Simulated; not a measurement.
Au: geometry relaxation

The run: geometry relaxation of Au (1 atom in the cell). Method and program: DFT LDA, scalar-relativistic, plane waves, PAW, no spin polarisation.

The structure derives from a Materials Project entry. It belongs to a series of runs on one base structure; here: film's bulk on the substrate's plane, third vector and atoms relaxed.

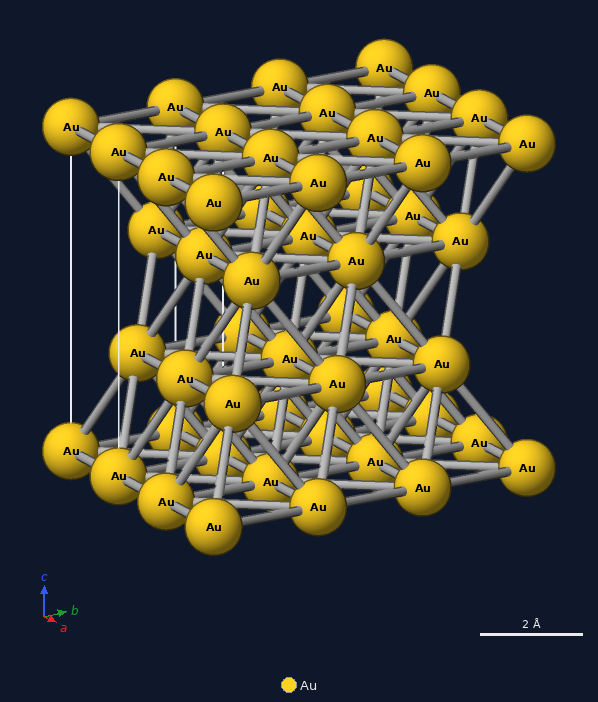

Figure 1. The structure as given in the input (ball-and-stick view of the cell 3 times as large as that of the calculation, set on its symmetry axes, repeated 3 × 3 × 1, seen slightly off an axis). Near neighbours in the crystal (not all of them lie inside the picture): Au has 12 Au at 2.79 to 3.06 Å.

Input file:
```yaml
crystal:
  lattice:
    - [3.059295623, 0.0, 0.0]
    - [-1.5296478115, 2.6494277272, 0.0]
    - [-1.5296478115, 0.8831425757, 2.1585112573]
  atoms:
    - { symbol: Au, position: [0.0, 0.0, 0.0] }
basis:
  ecutwfc: 420
kpoints:
  mp_grid: { grid: [12, 12, 16] }
hamiltonian:
  xc: lda
scf:
  occupations: { method: gaussian, width: 0.1 }
output:
  forces: true
  stress: true
  eigenvalues: true
relax:
  adjacent_minimum: "off"
  f_tol: 0.01
  max_steps: 50
  cell: { fix: [a, b, gamma], stress_tol: 0.1 }
```

Launched with:
```bash
dft run input.yaml --threads 8 --pin off --max-ram 20480MiB --backend cpu --events-out ev --progress --plain --runs-dir out
```

What the program printed:
```
Warning: crystal.symmetry: narrowed to the stabiliser of the k-point mesh — unitary ops 12 → 4; excluded 8 operations that carry a point of the 12×12×16 mesh (shift [0, 0, 0]) off the mesh (the run samples exactly the mesh kpoints.mp_grid names, as under crystal.symmetry.detect: false, and its converged state has the mesh's symmetry, not the crystal's; ε∞, the Born charges and the force constants of a linear response (`dielectric:` by the response, `phonons.method: dfpt`) are averaged over those of the crystal's operations that the state keeps within a tolerance, where `mesh_tensors`, `unaveraged_element` or `gamma_mean_max_change_ev_ang2` stands beside them; a row that `dielectric.field_direction` solves alone is averaged likewise, with nothing beside; a Γ-centred mesh of equal divisions is mapped onto itself by every operation and keeps the whole group, as does a half-shifted one under kpoints.further_shifts: images)
Engine: dft, aarch64-unknown-linux-gnu
Pseudopotentials: kind: paw
Pseudopotential: Au, paw, valence charge 19, recommended cutoff 420 eV (normal), Au.paw
Functional definition: SPW92
  exchange = slater_x
  correlation = pw_c
Crystal: 1 atoms, lattice volume = 17.496 Å³
Basis set: ecut = 420 eV, 337 PW (Γ)
Bands: 14, of which v1, the nominal top of the filled ones, is band 10 counted from 1 (9 counted from 0)
Symmetry: 4 space group operations
k-points: 632 of 2304
Non-local potential: Au, projectors of the file, l = 0: 3, l = 1: 2, l = 2: 2, l = 3: 1
PAW form: soft (Blöchl's): semilocal exchange-correlation on the pseudo side does not see the compensation charge
PAW frozen core: Au, regenerated for the run's functional, and the local potential with it (the file was generated under x = pbe(κ = 0.804, μ = 0.2195149727645171), c = pbe(β = 0.06672455060314922))
PAW one-centre angular grid: Au, 590 points (default); XC on 64 Gauss nodes
Initial density: superposition of atomic densities (neutral atoms: chi_scale 0, normalization atom), corrected by the library's trained network
Initial wavefunctions: pseudopotential atomic-orbital guess
Functional: x = slater, c = lda
SCF iter   1: F=—  HF=-12864.906973 eV  |F-HF|=—  |Δ(HF+E_count)|=         —  Δρ=8.00e-3  dr2=7.66e-3  ethr=1.77e-3  ⟨swp⟩=4.7  Hψ=44669  notcnv=0
preconditioner: auto → none  [metal: Δε(μ)=0.079 eV  Ē_g=15.767 eV  σ=0.100 eV  W_gap=0.42  n_scr=6 (ndim 8)  ℏωp=29.4 eV  f_vac=0.000  D(μ)=0.21/eV (n_scr^D=0)  sad-step TF]
SCF iter   2: F=—  HF=-12864.905183 eV  |F-HF|=—  |Δ(HF+E_count)|=   1.79e-3  Δρ=3.80e-3  dr2=1.46e-3  ethr=4.03e-5  ⟨swp⟩=1.0  Hψ=13904  notcnv=0
SCF iter   3: F=—  HF=-12864.904673 eV  |F-HF|=—  |Δ(HF+E_count)|=   5.10e-4  Δρ=3.64e-4  dr2=6.08e-6  ethr=7.67e-6  ⟨swp⟩=2.3  Hψ=11612  notcnv=0
SCF iter   4: F=—  HF=-12864.904677 eV  |F-HF|=—  |Δ(HF+E_count)|=   3.91e-6  Δρ=6.43e-5  dr2=6.85e-7  ethr=3.20e-8  ⟨swp⟩=2.2  Hψ=13429  notcnv=0
iter 5 did not close the SCF: its close was put off for the readings that it lacked (scf_convergence_deferred on its scf_iter line)
SCF iter   5: F=-12864.904677 eV  HF=-12864.904677 eV  |F-HF|=1.48e-9  |Δ(HF+E_count)|=   2.66e-9  Δρ=6.44e-6  dr2=2.64e-9  ethr=3.60e-9  ⟨swp⟩=2.0  Hψ=14406  notcnv=0
SCF iter   6: F=-12864.904677 eV  HF=-12864.904677 eV  |F-HF|=5.46e-11  |Δ(HF+E_count)|=  3.42e-10  Δρ=8.78e-7  dr2=8.28e-11  ethr=1.39e-11  ⟨swp⟩=2.5  Hψ=28356  notcnv=0
SCF 1 converged in 6 iterations: F = -12864.904677 eV  dr2 = 8.28e-11
  greatest PAW one-centre occupation: 1.003 electrons in one spin orbital (limit 2), on the Au atom at site 0 (counted from 0), in its partial waves of l = 0
relax step   1: F+E_penalty+E_count = -12864.90467662 eV  Δ(F+E_penalty+E_count) = +0.000e0 eV  max|allowed force component| = 0.000e0 eV/Å  Δτ_max = 0.0000 Å  P = -6.239 GPa  Ω = 17.496 Å³  fix = [a, b, gamma]  reactions: a -8.035, b -8.035 GPa; gamma +4.346 GPa/rad  (6 SCF iters, dr2 threshold 1.00e-7 eV, accepted)
Crystal: 1 atoms, lattice volume = 17.226 Å³
Initial density: handed on by an earlier stage of this run
Initial wavefunctions: those handed on with the density
iter 1 solved again at ethr=2.11e-6 eV; its pass at ethr=3.10e-3 eV (dr2=4.01e-4 eV) is discarded
SCF iter   1: F=—  HF=-12864.905900 eV  |F-HF|=—  |Δ(HF+E_count)|=         —  Δρ=1.67e-3  dr2=2.73e-4  ethr=2.11e-6  ⟨swp⟩=2.2  Hψ=65389  notcnv=0
preconditioner: auto → none  [metal: Δε(μ)=0.013 eV  Ē_g=15.987 eV  σ=0.100 eV  W_gap=0.07  n_scr=6 (ndim 8)  ℏωp=29.7 eV  f_vac=0.000  D(μ)=0.28/eV (n_scr^D=0)]
SCF iter   2: F=—  HF=-12864.905818 eV  |F-HF|=—  |Δ(HF+E_count)|=   8.18e-5  Δρ=7.23e-4  dr2=2.92e-5  ethr=1.44e-6  ⟨swp⟩=2.2  Hψ=11902  notcnv=0
SCF iter   3: F=—  HF=-12864.905810 eV  |F-HF|=—  |Δ(HF+E_count)|=   8.81e-6  Δρ=2.95e-4  dr2=4.55e-6  ethr=1.54e-7  ⟨swp⟩=3.0  Hψ=15259  notcnv=0
SCF iter   4: F=-12864.905809 eV  HF=-12864.905809 eV  |F-HF|=9.39e-10  |Δ(HF+E_count)|=   8.33e-7  Δρ=3.75e-5  dr2=7.27e-8  ethr=5.26e-10  ⟨swp⟩=3.5  Hψ=39631  notcnv=0
SCF 2 converged in 4 iterations: F = -12864.905809 eV  dr2 = 7.27e-8
relax step   2: F+E_penalty+E_count = -12864.90580873 eV  Δ(F+E_penalty+E_count) = -1.132e-3 eV  max|allowed force component| = 0.000e0 eV/Å  Δτ_max = 0.0000 Å  P = -3.103 GPa  Ω = 17.226 Å³  energy of the carried Pulay correction = +7.328e-5 eV  fix = [a, b, gamma]  reactions: a -5.389, b -5.389 GPa; gamma +2.839 GPa/rad  (4 SCF iters, dr2 threshold 1.00e-7 eV, accepted)
Crystal: 1 atoms, lattice volume = 17.322 Å³
iter 1 solved again at ethr=4.43e-7 eV; its pass at ethr=3.10e-3 eV (dr2=8.42e-5 eV) is discarded
SCF iter   1: F=—  HF=-12864.906218 eV  |F-HF|=—  |Δ(HF+E_count)|=         —  Δρ=5.75e-4  dr2=3.41e-5  ethr=4.43e-7  ⟨swp⟩=2.5  Hψ=60862  notcnv=0
preconditioner: auto → none  [metal: Δε(μ)=0.027 eV  Ē_g=15.931 eV  σ=0.100 eV  W_gap=0.15  n_scr=6 (ndim 8)  ℏωp=29.6 eV  f_vac=0.000  D(μ)=0.25/eV (n_scr^D=0)]
SCF iter   2: F=—  HF=-12864.906207 eV  |F-HF|=—  |Δ(HF+E_count)|=   1.12e-5  Δρ=2.47e-4  dr2=3.62e-6  ethr=1.80e-7  ⟨swp⟩=2.0  Hψ=12003  notcnv=0
SCF iter   3: F=—  HF=-12864.906206 eV  |F-HF|=—  |Δ(HF+E_count)|=   1.10e-6  Δρ=9.81e-5  dr2=5.56e-7  ethr=1.91e-8  ⟨swp⟩=2.8  Hψ=14945  notcnv=0
SCF iter   4: F=-12864.906206 eV  HF=-12864.906206 eV  |F-HF|=4.86e-10  |Δ(HF+E_count)|=   1.23e-7  Δρ=1.39e-5  dr2=9.72e-9  ethr=5.26e-10  ⟨swp⟩=4.9  Hψ=36172  notcnv=0
SCF 3 converged in 4 iterations: F = -12864.906206 eV  dr2 = 9.72e-9
relax step   3: F+E_penalty+E_count = -12864.90620576 eV  Δ(F+E_penalty+E_count) = -3.970e-4 eV  max|allowed force component| = 0.000e0 eV/Å  Δτ_max = 0.0000 Å  P = -4.269 GPa  Ω = 17.322 Å³  energy of the carried Pulay correction = +4.709e-5 eV  fix = [a, b, gamma]  reactions: a -6.375, b -6.375 GPa; gamma +3.379 GPa/rad  (4 SCF iters, dr2 threshold 1.00e-7 eV, accepted)
Initial wavefunctions: pseudopotential atomic-orbital guess (no wavefunctions were taken with the density)
iter 1 solved again at ethr=1.81e-9 eV; its pass at ethr=3.10e-3 eV (dr2=3.44e-7 eV) is discarded
SCF iter   1: F=—  HF=-12864.906156 eV  |F-HF|=—  |Δ(HF+E_count)|=         —  Δρ=3.17e-5  dr2=2.85e-8  ethr=1.81e-9  ⟨swp⟩=4.1  Hψ=73889  notcnv=0
preconditioner: auto → none  [metal: Δε(μ)=0.027 eV  Ē_g=15.928 eV  σ=0.100 eV  W_gap=0.15  n_scr=6 (ndim 8)  ℏωp=29.6 eV  f_vac=0.000  D(μ)=0.25/eV (n_scr^D=0)]
SCF iter   2: F=—  HF=-12864.906156 eV  |F-HF|=—  |Δ(HF+E_count)|=   2.76e-8  Δρ=1.50e-5  dr2=5.56e-9  ethr=1.50e-10  ⟨swp⟩=1.4  Hψ=10820  notcnv=0
SCF iter   3: F=—  HF=-12864.906156 eV  |F-HF|=—  |Δ(HF+E_count)|=   1.68e-9  Δρ=2.02e-6  dr2=4.31e-10  ethr=2.93e-11  ⟨swp⟩=1.9  Hψ=13066  notcnv=0
SCF iter   4: F=-12864.906156 eV  HF=-12864.906156 eV  |F-HF|=1.27e-11  |Δ(HF+E_count)|=  9.09e-11  Δρ=7.12e-7  dr2=2.96e-11  ethr=1.00e-12  ⟨swp⟩=3.2  Hψ=33226  notcnv=0
SCF 4 converged in 4 iterations: F = -12864.906156 eV  dr2 = 2.96e-11
relax step   4: F+E_penalty+E_count = -12864.90615648 eV  Δ(F+E_penalty+E_count) = +4.928e-5 eV  max|allowed force component| = 0.000e0 eV/Å  Δτ_max = 0.0000 Å  P = -4.268 GPa  Ω = 17.322 Å³  fix = [a, b, gamma]  reactions: a -6.373, b -6.373 GPa; gamma +3.378 GPa/rad  stress off target by 6.48e-2 GPa on what of the cell is left free  SCF on the basis re-selected at this cell (its energy is not comparable with the rows above)  (4 SCF iters)
```

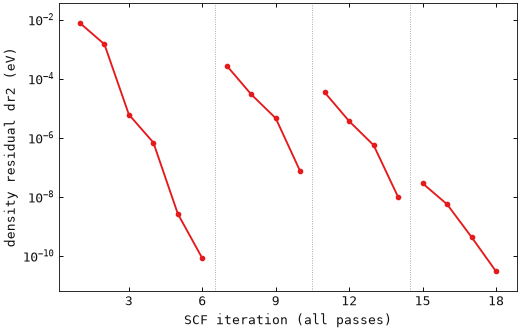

Figure 2. Convergence of the self-consistent field: density residual dr2 against the SCF iteration. The dotted lines part the SCF passes of the relaxation: geometry steps, rejected trials and re-solves on a re-selected basis. The passes take 6, 4, 4 and 4 iterations.

```
basis re-selected at this cell: Δ(F+E_penalty+E_count) = +4.928e-5 eV, ΔP = +0.002 GPa vs the last step (what re-selecting the basis moved, of the pressure what is left beyond the Pulay correction that the steps carried, after the strain that the cell walked since its last selection, with what the two solves' SCF thresholds leave and, on support functions, any second-order correction that the steps lacked; it is no measure of the basis error at this ecutwfc). This SCF's stress stands 6.48e-2 GPa from its target on what of the cell is left free (relax.cell.stress_tol is 1.00e-1 GPa) and its largest allowed force component is 0.00e0 eV/Å (relax.f_tol is 1.00e-2 eV/Å): within both
SCF converged after 4 iterations
Free energy (F): -12864.906156 eV
Harris-Foulkes:  -12864.906156 eV  (|F-HF|=1.27e-11)
Internal energy: -12864.904900 eV  (E = F + TS)
E sigma→0 (E₀):  -12864.905528 eV
Entropy (-TS):   -0.001257 eV (-1.257 meV/atom)
Fermi energy:    19.758189 eV
--- Per-component energies (eV) ---
  E_band       = -222.560311
  E_kinetic    = 604.983177
  E_local      = -1749.389148  (includes V_loc(G=0)·N_el)
  E_nonlocal   = 81.234940
  E_hartree    = 741.315919
  E_xc         = -226.698645
  E_vxc        = -274.995624  (∫ρ·V_xc dr)
  E_paw        = -9423.379902  (= ΣΔE_a)
  E_vpaw       = -367.027026  (= ΣTr[D̂ρ^β])
  E_aug_tail   = 0.001305  (compensation charges beyond the density's cutoff)
  E_ewald      = -2893.495265
  E_core_change = 0.522718  (= ΣΔE_core)
  E_smearing   = -0.001257  (= −TS)
  E_closure    = -0.000000  (closes the sum)
  Σ components = -12864.906156   (vs F -12864.906156, Δ=0.00e0)
--- Forces (eV/Å), atoms counted from 1 ---
  atom   1  Au     0.00000000     0.00000000     0.00000000
  max |Σ_I F_I| component: 1.97e-31 eV/Å
--- Stress (GPa, compression-positive) ---
       -6.503702       0.225918      -0.019110
        0.225918      -6.242835       0.011033
       -0.019110       0.011033      -0.056229
  P = ⅓ Tr σ = -4.2676 GPa (-42.676 kbar)
--- Band table (eV; the first three rows and the last of 632) ---
  k-point 0: bands = ["-85.7782", "-36.9951", "-36.9897", "-36.9862", "10.0086", "14.4602", "14.4611", "16.1770", "16.9161", "16.9173", "33.9386", "36.6921", "36.6974", "42.0418"]
  k-point 1: bands = ["-85.7774", "-37.0070", "-36.9925", "-36.9890", "10.1833", "14.5620", "14.5628", "16.0699", "16.8383", "16.8394", "34.1721", "36.8366", "36.8417", "40.3333"]
  k-point 2: bands = ["-85.7750", "-37.0409", "-37.0005", "-36.9971", "10.6928", "14.8534", "14.8540", "15.7949", "16.6314", "16.6320", "34.7101", "37.2057", "37.2105", "38.3827"]
  k-point 631: bands = ["-85.7678", "-37.2137", "-37.0126", "-36.9922", "12.4165", "14.3497", "16.1350", "17.3052", "17.9264", "18.5465", "22.3208", "34.1003", "36.3178", "39.1371"]
--- Relaxed structure (3 steps of the walk, 3 accepted, 1 SCFs on fresh bases) ---
  F+E_penalty+E_count = -12864.90615648 eV   max|allowed force component| = 0.000e0 eV/Å   (the final SCF, on the basis selected at the relaxed cell)
  cell:  # Å, volume = 17.3222 Å³
    - [3.0592955665508943, 3.258939788941044e-8, -0.0005876844056176202]
    - [-1.5296477550522047, 2.6494276946128723, 0.0005876844260748366]
    - [-1.5300624194468093, 0.8833819497280406, 2.137513595910722]
  atoms:
    - { symbol: Au, position: [0.0, 0.0, 0.0] }
```

Trajectory as extended XYZ (Å, eV, eV/Å), 4 frames, from step=1 to step=4:
```
1
Lattice="3.0593 0.0000 0.0000 -1.5296 2.6494 0.0000 -1.5296 0.8831 2.1585" Properties=species:S:1:pos:R:3:forces:R:3 step=1 energy=-12864.90468 pressure_GPa=-6.24
Au    0.0000    0.0000    0.0000    0.0000   0.0000   0.0000
1
Lattice="3.0593 0.0000 0.0003 -1.5296 2.6494 -0.0003 -1.5294 0.8830 2.1251" Properties=species:S:1:pos:R:3:forces:R:3 step=2 energy=-12864.90581 pressure_GPa=-3.10
Au    0.0000    0.0000    0.0000    0.0000   0.0000   0.0000
1
Lattice="3.0593 0.0000 -0.0006 -1.5296 2.6494 0.0006 -1.5301 0.8834 2.1375" Properties=species:S:1:pos:R:3:forces:R:3 step=3 energy=-12864.90621 pressure_GPa=-4.27
Au    0.0000    0.0000    0.0000    0.0000   0.0000   0.0000
1
Lattice="3.0593 0.0000 -0.0006 -1.5296 2.6494 0.0006 -1.5301 0.8834 2.1375" Properties=species:S:1:pos:R:3:forces:R:3 step=4 energy=-12864.90616 pressure_GPa=-4.27
Au    0.0000    0.0000    0.0000    0.0000   0.0000   0.0000
```

Results in brief:

- outcome: converged
- space group (tolerance 0.01 Å): R-3m (166)
- electrons treated: 19
- free energy: −12864.9062 eV
- Fermi energy: 19.758 eV
- gap on the k-point mesh: none (metallic)
- pressure: −4.27 GPa
- final volume: 17.32 Å³
- largest force (length of the vector) at the end: under 0.001 eV/Å
- final cell: a = 3.059 Å, b = 3.059 Å, c = 2.773 Å, α = 56.50°, β = 123.50°, γ = 120.00°
- hardware: 8 threads of Arm Neoverse N1, 24 GiB of memory available, shared host
- wall time: 8.1 s (CPU time 57 s)
- peak memory: 0.46 GiB

Notes:

Warnings of the run: the k-point mesh lowers the symmetry that the run can use. Spin–orbit coupling is left out, which matters for Au.
